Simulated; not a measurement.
SiC: single-point calculation

- system: SiC (slab, 8 atoms in the cell)
- method: DFT PBE, scalar-relativistic, plane waves, PAW, PAW set soft_1, no spin polarisation

The structure derives from an entry of the Crystallography Open Database. Figures and captions count atoms from 1; the log counts them from 0 in places.

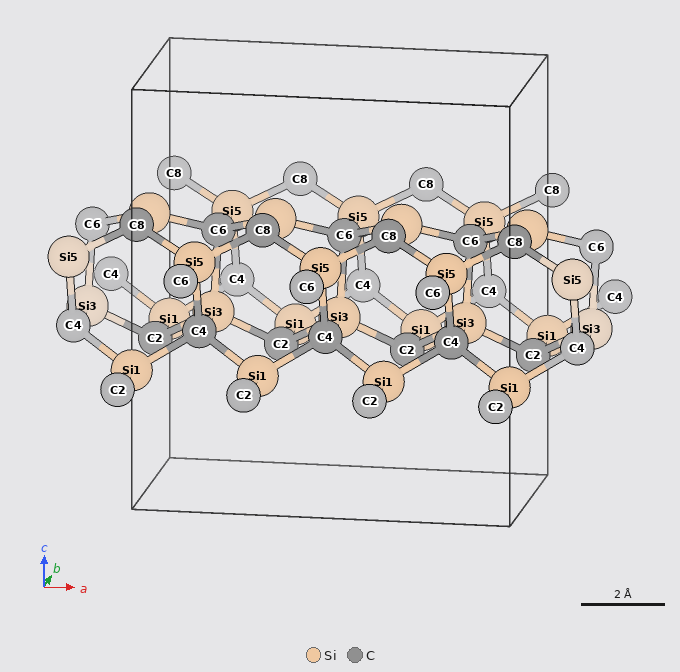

*The structure as given in the input (ball-and-stick view of the 3 × 1 repeat of the cell, with the vacuum cut short, seen slightly off an axis; neighbours outside the cell are drawn fainter; atoms are numbered from 1 in the order of the input).*

Near neighbours in the crystal (not all of them lie inside the picture): Si has 3 C at 1.74 to 1.91 Å; C has 3 Si at 1.74 to 1.91 Å; Si has 4 C at 1.82 to 1.99 Å; C has 4 Si at 1.83 to 1.99 Å.

### Input
```yaml
crystal:
  lattice:
    - [3.0920147307, 0.0, 0.0]
    - [0.0, 5.073820934, 0.0]
    - [0.0, 0.0, 18.9686857406]
  atoms:
    - { symbol: Si, position: [0.0, 0.9954360513, 0.210873861] }
    - { symbol: C, position: [0.0, 0.6195639487, 0.210873861] }
    - { symbol: Si, position: [0.5, 0.4954360513, 0.2579297183] }
    - { symbol: C, position: [0.5, 0.1195639487, 0.2579297183] }
    - { symbol: Si, position: [0.5, 0.9936728425, 0.3565277208] }
    - { symbol: C, position: [0.5, 0.6250367734, 0.3569005386] }
    - { symbol: Si, position: [0.0, 0.4650509221, 0.3853429991] }
    - { symbol: C, position: [0.0, 0.1238202505, 0.3937376497] }
basis:
  ecutwfc: 420
kpoints:
  mp_grid: { grid: [9, 5, 1] }
hamiltonian:
  xc: pbe
  pseudopotentials: { kind: paw, paw: { folder: soft_1 } }
scf:
  occupations: { method: gaussian, width: 0.05 }
output:
  forces: true
  eigenvalues: true
efield:
  axis: 3
  dipole_correction: true
  ramp_width: 0.04
```

Launched with:
```bash
dft run input.yaml --threads 2 --pin off --max-ram 6144MiB --backend cpu --events-out ev --progress --plain --runs-dir out
```

### The program's output
```
Engine: dft, x86_64-unknown-linux-gnu
Pseudopotentials: kind: paw
Pseudopotential: Si, paw, valence charge 4, recommended cutoff 420 eV (normal), [file]
Pseudopotential: C, paw, valence charge 4, recommended cutoff 420 eV (normal), [file]
Functional definition: PBE
  parameter kappa = 0.804
  parameter beta = 0.06672455060314922
  exchange = pbe_x(kappa = kappa, mu = beta*pi^2/3)
  correlation = pbe_c(beta = beta)
Crystal: 8 atoms, lattice volume = 297.587 Å³
Basis set: ecut = 420 eV, 5805 PW (Γ), exchange–correlation on 48×72×256 points (8 copies of the dense FFT grid, shifted against one another)
Bands: 24, of which v1, the nominal top of the filled ones, is band 16 counted from 1 (15 counted from 0)
Symmetry: 2 space group operations
Space group: Pm (ITA 6), of the structure as read, at distance tolerance 6.7e-5 Å
k-points: 15 of 45 (time reversal used)
Non-local potential: Si, projectors of the file, l = 0: 2, l = 1: 2, l = 2: 1
Non-local potential: C, projectors of the file, l = 0: 2, l = 1: 2, l = 2: 1
PAW form: soft (Blöchl's): semilocal exchange-correlation on the pseudo side does not see the compensation charge
PAW one-centre angular grid: Si, 110 points (default); XC on 64 Gauss nodes
PAW one-centre angular grid: C, 110 points (default); XC on 64 Gauss nodes
Initial density: superposition of atomic densities (neutral atoms: chi_scale 0, normalization atom)
Initial wavefunctions: pseudopotential atomic-orbital guess
Functional: x = pbe(κ = 0.804, μ = 0.2195149727645171), c = pbe(β = 0.06672455060314922)
SCF iter   1: F=—  HF=-3552.754746 eV  |F-HF|=—  |Δ(HF+E_count)|=         —  Δρ=8.43e-2  dr2=3.25e1  ethr=3.10e-3  p=-0.000 e·Å  D=-1.02e-7 V/Å  ΔV_dip=0.00 eV  dr2_dipole=6.41e-2  V_vac-E_F(+/−)=7.92/7.92 eV  ⟨swp⟩=9.7  Hψ=2872  notcnv=0  defer=4
efield: sawtooth ramp at fractional position 0.7823 (placed from the atoms, in the widest stretch of the axis that holds none; the zero of the levels goes with the place), width 0.0400; the density the first Hamiltonian is built on has a dipole p = -0.000 e·Å; the dipole correction subtracts the counter field D = -1.02e-7 V/Å, which shifts the + side's vacuum level by +0.00 eV against the − side's; the planar-averaged density in the ramp window peaks in size at 9.4e-8 e/Å³
preconditioner: auto → Resta (q_TF=auto, 1.881 Å⁻¹)  ε∞=2.1  [insulator: Δε(μ)=3.022 eV  Ē_g=11.735 eV  σ=0.050 eV  W_gap=1.00  n_scr=28 (ndim 8)  ℏωp=12.2 eV  f_vac=0.593  D(μ)=0.00/eV (n_scr^D=0)  ε∞_Penn≈2.1  vacuum switching on, ρ_ref=1.0e-2 e/Å³]
SCF iter   2: F=—  HF=-3544.378497 eV  |F-HF|=—  |Δ(HF+E_count)|=    8.38e0  Δρ=3.46e-2  dr2=5.37e0  ethr=3.10e-3  p=-0.115 e·Å  D=-6.99e-2 V/Å  ΔV_dip=1.33 eV  dr2_dipole=6.48e-1  V_vac-E_F(+/−)=5.90/4.57 eV  ⟨swp⟩=4.3  Hψ=1203  notcnv=0  defer=43
preconditioner: auto → LDOS  [insulator: Δε(μ)=0.097 eV  Ē_g=10.275 eV  σ=0.050 eV  W_gap=0.51  n_scr=28 (ndim 8)  ℏωp=12.2 eV  f_vac=0.603  D(μ)=2.64/eV (n_scr^D=8)  ε∞_Penn≈2.4  β→1.0]
SCF iter   3: F=—  HF=-3543.549030 eV  |F-HF|=—  |Δ(HF+E_count)|=   8.29e-1  Δρ=8.46e-3  dr2=1.98e-1  ethr=3.10e-3  p=-0.002 e·Å  D=-1.31e-3 V/Å  ΔV_dip=0.02 eV  dr2_dipole=4.09e-5  V_vac-E_F(+/−)=5.19/5.16 eV  ⟨swp⟩=3.5  Hψ=828  notcnv=0  defer=43
SCF iter   4: F=—  HF=-3543.544017 eV  |F-HF|=—  |Δ(HF+E_count)|=   5.01e-3  Δρ=3.32e-3  dr2=9.87e-2  ethr=6.20e-4  p=0.003 e·Å  D=1.76e-3 V/Å  ΔV_dip=-0.03 eV  dr2_dipole=6.02e-3  V_vac-E_F(+/−)=4.74/4.77 eV  ⟨swp⟩=3.9  Hψ=712  notcnv=0  defer=43
SCF iter   5: F=—  HF=-3543.526634 eV  |F-HF|=—  |Δ(HF+E_count)|=   1.74e-2  Δρ=1.28e-3  dr2=1.11e-2  ethr=3.09e-4  p=0.012 e·Å  D=7.03e-3 V/Å  ΔV_dip=-0.13 eV  dr2_dipole=8.54e-4  V_vac-E_F(+/−)=4.72/4.86 eV  ⟨swp⟩=3.5  Hψ=700  notcnv=0  defer=43
SCF iter   6: F=—  HF=-3543.525468 eV  |F-HF|=—  |Δ(HF+E_count)|=   1.17e-3  Δρ=4.40e-4  dr2=7.49e-4  ethr=3.48e-5  p=0.018 e·Å  D=1.12e-2 V/Å  ΔV_dip=-0.21 eV  dr2_dipole=1.64e-7  V_vac-E_F(+/−)=4.63/4.84 eV  ⟨swp⟩=2.3  Hψ=601  notcnv=0  defer=41
SCF iter   7: F=—  HF=-3543.525630 eV  |F-HF|=—  |Δ(HF+E_count)|=   1.62e-4  Δρ=1.58e-4  dr2=1.23e-4  ethr=2.34e-6  p=0.018 e·Å  D=1.08e-2 V/Å  ΔV_dip=-0.21 eV  dr2_dipole=1.77e-6  V_vac-E_F(+/−)=4.63/4.84 eV  ⟨swp⟩=2.3  Hψ=542  notcnv=0  defer=41
SCF iter   8: F=—  HF=-3543.525640 eV  |F-HF|=—  |Δ(HF+E_count)|=   1.03e-5  Δρ=3.61e-5  dr2=7.09e-6  ethr=3.85e-7  p=0.018 e·Å  D=1.10e-2 V/Å  ΔV_dip=-0.21 eV  dr2_dipole=8.45e-7  V_vac-E_F(+/−)=4.62/4.83 eV  ⟨swp⟩=2.1  Hψ=531  notcnv=0  defer=41
SCF iter   9: F=—  HF=-3543.525473 eV  |F-HF|=—  |Δ(HF+E_count)|=   1.67e-4  Δρ=1.40e-5  dr2=9.62e-7  ethr=2.22e-8  p=0.018 e·Å  D=1.08e-2 V/Å  ΔV_dip=-0.21 eV  dr2_dipole=2.57e-8  V_vac-E_F(+/−)=4.62/4.83 eV  ⟨swp⟩=2.2  Hψ=556  notcnv=0  defer=41
SCF iter  10: F=—  HF=-3543.525474 eV  |F-HF|=—  |Δ(HF+E_count)|=   3.46e-7  Δρ=5.27e-6  dr2=1.55e-7  ethr=3.01e-9  p=0.018 e·Å  D=1.08e-2 V/Å  ΔV_dip=-0.20 eV  dr2_dipole=6.27e-10  V_vac-E_F(+/−)=4.62/4.83 eV  ⟨swp⟩=2.3  Hψ=567  notcnv=0  defer=41
SCF iter  11: F=-3543.525474 eV  HF=-3543.525474 eV  |F-HF|=6.50e-8  |Δ(HF+E_count)|=   7.54e-8  Δρ=1.64e-6  dr2=7.30e-9  ethr=3.13e-10  p=0.018 e·Å  D=1.08e-2 V/Å  ΔV_dip=-0.20 eV  dr2_dipole=4.71e-10  V_vac-E_F(+/−)=4.62/4.83 eV  ⟨swp⟩=19.8  Hψ=2935  notcnv=0
SCF 1 converged in 11 iterations: F = -3543.525474 eV  dr2 = 7.30e-9
  greatest PAW one-centre occupation: 0.661 electrons in one spin orbital (limit 2), on the C atom at site 7 (counted from 0), in its partial waves of l = 0
```

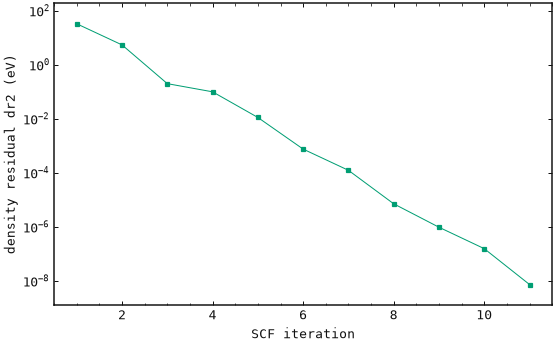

*Convergence of the self-consistent field: density residual dr2 against the SCF iteration.*

The residual falls at every step.

```
SCF converged after 11 iterations
Free energy (F): -3543.525474 eV
Harris-Foulkes:  -3543.525474 eV  (|F-HF|=6.50e-8)
Internal energy: -3543.525474 eV  (E = F + TS)
E sigma→0 (E₀):  -3543.525474 eV
Fermi energy:    -0.544200 eV
Dipole field:    D = 0.010741 V/Å  (p = 0.017664 e·Å, saw-weighted, corrected)
Work function:   Φ+ = 4.6246 eV   Φ− = 4.8283 eV
Levels:          The Fermi level and band energies are counted from a zero that moves with the ramp; work functions are not
--- Per-component energies (eV) ---
  E_band       = -218.493338
  E_kinetic    = 518.000962
  E_local      = -10473.579366  (includes V_loc(G=0)·N_el)
  E_nonlocal   = 182.148741
  E_hartree    = 5008.543345
  E_xc         = -416.185153
  E_vxc        = -425.843566  (∫ρ·V_xc dr)
  E_paw        = -2445.412328  (= ΣΔE_a)
  E_vpaw       = -36.296216  (= ΣTr[D̂ρ^β])
  E_aug_tail   = 0.000213  (compensation charges beyond the density's cutoff)
  E_efield     = 0.000095  (sawtooth field / dipole correction)
  E_vefield    = -0.009321  (∫n·V_field dr)
  E_ewald      = 4082.958016
  E_smearing   = -0.000000  (= −TS)
  E_closure    = -0.000000  (closes the sum)
  Σ components = -3543.525474   (vs F -3543.525474, Δ=0.00e0)
--- Forces (eV/Å), atoms counted from 1 ---
  atom   1  Si     0.00000000    -2.25336887     2.22294896
  atom   2  C      0.00000000     1.29168413     1.41342177
  atom   3  Si     0.00000000     0.73698550    -2.56867067
  atom   4  C      0.00000000     0.22979360    -1.07006870
  atom   5  Si     0.00000000     0.00355313    -0.00311861
  atom   6  C      0.00000000    -0.00006088     0.00428482
  atom   7  Si     0.00000000     0.00321934     0.00228767
  atom   8  C      0.00000000    -0.01181539    -0.00110799
  max |Σ_I F_I| component: 2.28e-5 eV/Å
--- Band table (eV; the first three rows and the last of 15) ---
  k-point 0: bands = ["-16.1797", "-14.1772", "-12.6404", "-11.0359", "-9.4772", "-8.5390", "-6.7230", "-5.0738", "-4.5212", "-3.8449", "-3.0697", "-2.4189", "-2.3630", "-2.0048", "-1.0684", "-0.9042", "0.1466", "1.6884", "2.3554", "3.1579", "3.5575", "3.9312", "4.6241", "5.0763"]
  k-point 1: bands = ["-15.9971", "-14.0649", "-13.2586", "-11.5723", "-8.5716", "-8.2384", "-6.0228", "-5.7571", "-4.3944", "-3.4591", "-3.0344", "-2.8848", "-2.5256", "-2.1551", "-1.2715", "-1.0762", "0.1908", "1.5357", "2.3342", "3.0404", "3.7289", "4.1215", "4.6331", "5.0197"]
  k-point 2: bands = ["-15.4838", "-14.5127", "-13.3807", "-12.4807", "-7.7593", "-6.9859", "-6.4222", "-4.6785", "-4.3773", "-4.0794", "-3.2743", "-3.1651", "-2.5051", "-2.4353", "-1.6733", "-1.6085", "0.0960", "1.3290", "2.7147", "3.3836", "4.0145", "4.5037", "4.8267", "4.9337"]
  k-point 14: bands = ["-13.4140", "-12.6075", "-12.1016", "-11.2400", "-9.2526", "-8.9912", "-8.5089", "-7.8698", "-4.9301", "-4.4574", "-4.1991", "-3.9193", "-3.4981", "-3.0695", "-1.9888", "-1.0610", "-0.2579", "0.7564", "2.8627", "3.2431", "3.6796", "4.0616", "4.5473", "5.2885"]
```

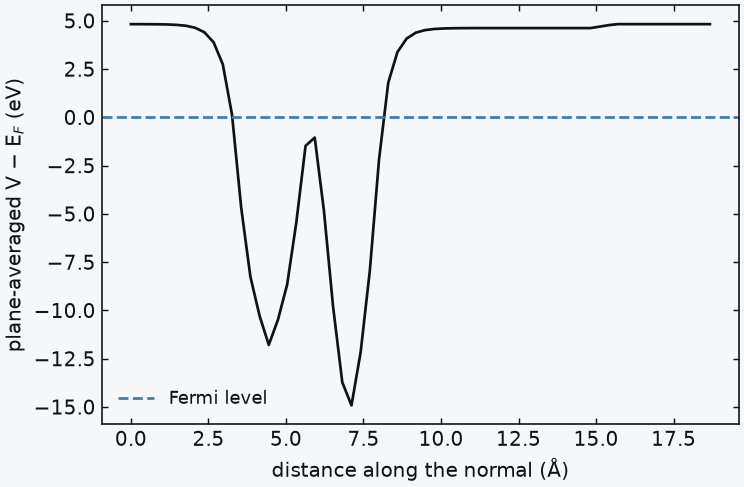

*Plane average of the electrostatic potential energy of an electron across the cell, from the Fermi level.*

The vacuum level lies 4.62 eV above the Fermi level on the upper side and 4.83 eV on the lower.

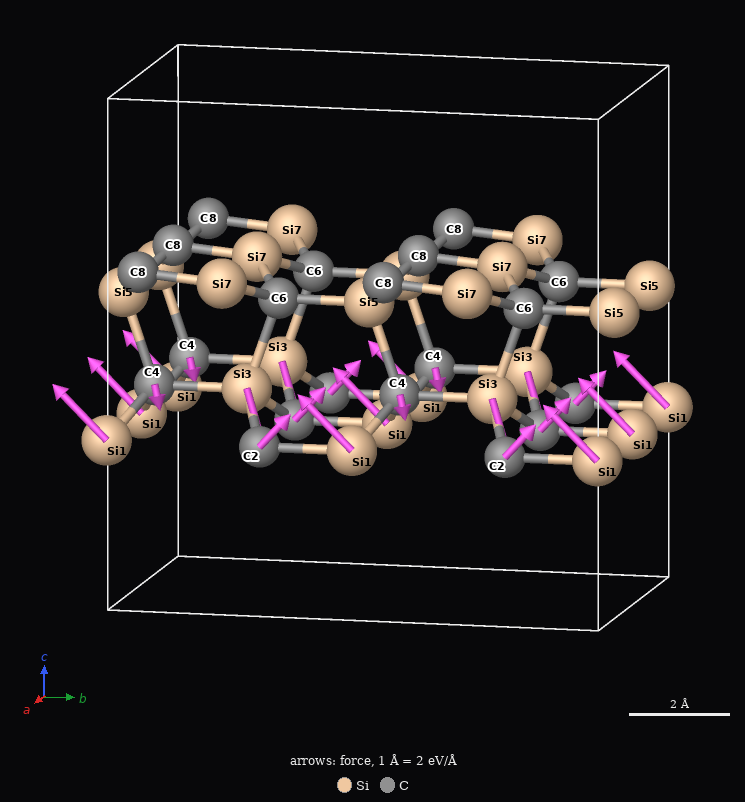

*Forces on the atoms as pink arrows (ball-and-stick view of the 2 × 2 repeat of the cell, with the vacuum cut short, seen slightly off an axis; atoms are numbered from 1 in the order of the input); the smallest are left out.*

The largest act on Si1 (3.17 eV/Å); Si3 (2.67 eV/Å); C2 (1.91 eV/Å); C4 (1.09 eV/Å). The geometry is not a stationary point of this energy.

### Key numbers

| quantity | value |
| --- | --- |
| outcome | converged |
| electrons treated | 32 |
| free energy | −3543.5255 eV |
| work function, top face | 4.62 eV |
| work function, bottom face | 4.83 eV |
| Fermi energy | −0.544 eV |
| gap on the k-point mesh | 0.57 eV |
| work function (upper face) | 4.62 eV |
| largest force (length of the vector) | 3.165 eV/Å |
| hardware | 2 threads of Intel Xeon (Granite Rapids), 32 GiB of memory available, shared host |
| wall time | 5.2 s (CPU time 9.9 s) |
| peak memory | 0.53 GiB |
